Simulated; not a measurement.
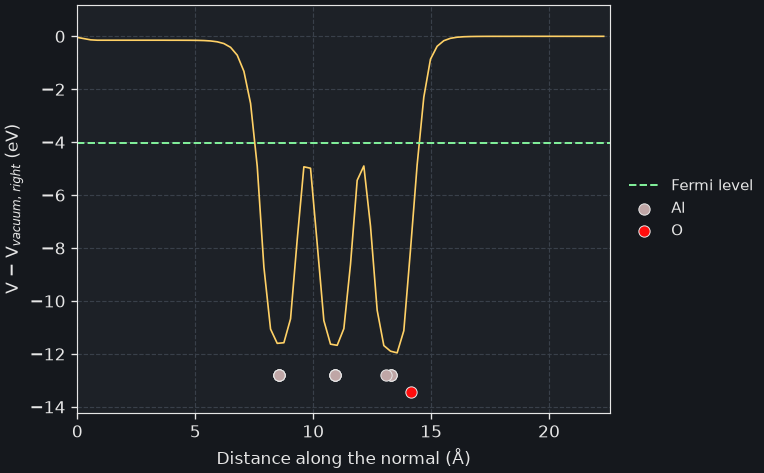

Plane-averaged electrostatic potential energy of an electron across the slab; circles at the bottom mark the heights of the atoms (positions after relaxation). System: a (111) slab cut from Al (Fm-3m), of composition Al12O (not the bulk's), ended by Al planes, 13 atoms in the cell. Computed with an electronic-structure code: DFT PBE+D3(BJ), scalar-relativistic, plane waves, PAW, spin-polarised, 4×4×1 k mesh, 420 eV cutoff, Gaussian smearing of 0.1 eV.

The work function is 4.02 eV at the right face and 3.87 eV at the left. The vacuum levels differ by 0.15 eV, so the slab carries a dipole along its normal. The outermost atoms are 5.6 Å apart, which leaves 17.0 Å of vacuum in a cell 22.6 Å high.

Some starting moments didn't survive the run.

Time and hardware: the PBE+D3(BJ) relaxation behind this (13 atoms in its input) took 30 s on 4 threads of Intel Xeon Platinum 8488C (Sapphire Rapids), with a peak memory of 1.1 GiB. The host was shared, so the time is rough. The program was a development build.
